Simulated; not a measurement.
Consider CoPd3, space group Pm-3m.

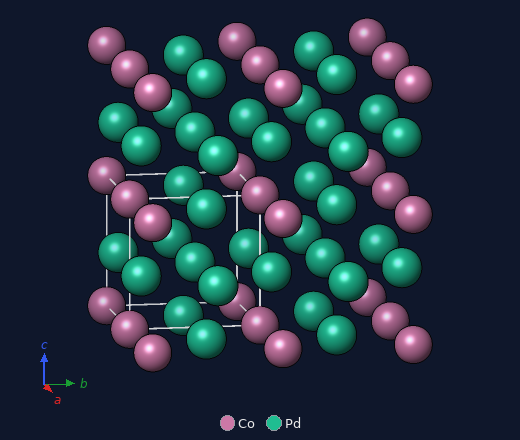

The structure (cobalt pink, palladium teal). 2×2×2 cells are drawn. Some periodic images of atoms are drawn too.

The structure is cubic, space group Pm-3m (No. 221). The conventional cell has a = 3.850 Å, b = 3.850 Å, c = 3.850 Å, α = 90.00°, β = 90.00°, γ = 90.00°. Co has 12 Pd at 2.72 Å nearest. Pd has 4 Co at 2.72 Å and 8 Pd at 2.72 Å nearest. Farther neighbours are not listed.

```
Co Pd
1.0
     3.85037    0.00000    0.00000
     0.00000    3.85037    0.00000
     0.00000    0.00000    3.85037
Co Pd
1 3
Direct
  0.00000 0.00000 0.00000
  0.00000 0.50000 0.50000
  0.50000 0.00000 0.50000
  0.50000 0.50000 0.00000
```

Method: PBEsol; plane-wave spin-polarised DFT, collinear, PAW, self-consistent single point; PAW set soft_1. Run with cutoff 420 eV, 10×10×10 k-mesh, Fermi-Dirac occupations, smearing width 0.1 eV, search for lower states off, initial order ferro +, supercell matrix ([1, 0, 0], [0, 1, 0], [0, 0, 1]), start orbitals atoms, PAW set soft 1, starting moments 2 0 0 0 μB. The run is spin-polarised. Functional: PBEsol. The cell is a computed entry of a database, at its computed volume; whether it is the phase that this substance takes at low temperature was not checked, so the results belong to this structure alone. The self-consistent state leaves out spin–orbit coupling, though moments sit on 4d or 5d atoms. The program's own search for lower states was off in the run that this rests on.

Predict the site moment.

The site moments add up to 3.10 μB, near the cell's 2.99 μB; the space between the atoms is polarised against them. Symmetry leaves 2 kinds of site among the 4 atoms, and equivalent atoms carry values of equal size. Of the site moment by atom, the largest in size is 2.09 μB, on Co1.

Site moment by atom:

| atom | site moment (μB) |
| --- | --- |
| Co1 | 2.09 |
| Pd2 | 0.33 |
| Pd3 | 0.33 |
| Pd4 | 0.33 |

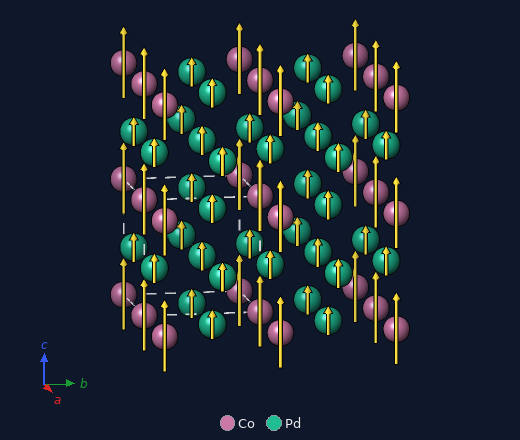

Site moment as arrows, the longest 2.09 μB. Up and down stand for the sign. Arrows give size and sign along the axis of quantisation, drawn up and down the page. Each arrow also spans its atom, so small moments look longer than they are. 2×2×2 cells are drawn.

Cost of the run (SCF, PBEsol, spin-polarised, CoPd3, 4 atoms, k-mesh 10×10×10, cutoff 420 eV): 11 s of wall time on 4 threads of Arm Neoverse V1, shared host.

[Logs and program files are shortened in this print: banners, set-up blocks, solver, clock and traceback lines can be left out without a mark of their own.]

[Logs are printed without paths, hosts, clocks, repeated set-up lines and the standing remarks that a program may print on its own settings, such as how far it seeks lower states.]

[Hosts, paths, dates, database ids (printed as entryN), source tags and the programs' standing remarks are cut or masked in the printed files.]

[Where a cell is said to come from a database of computed structures, the database is the Materials Project.]
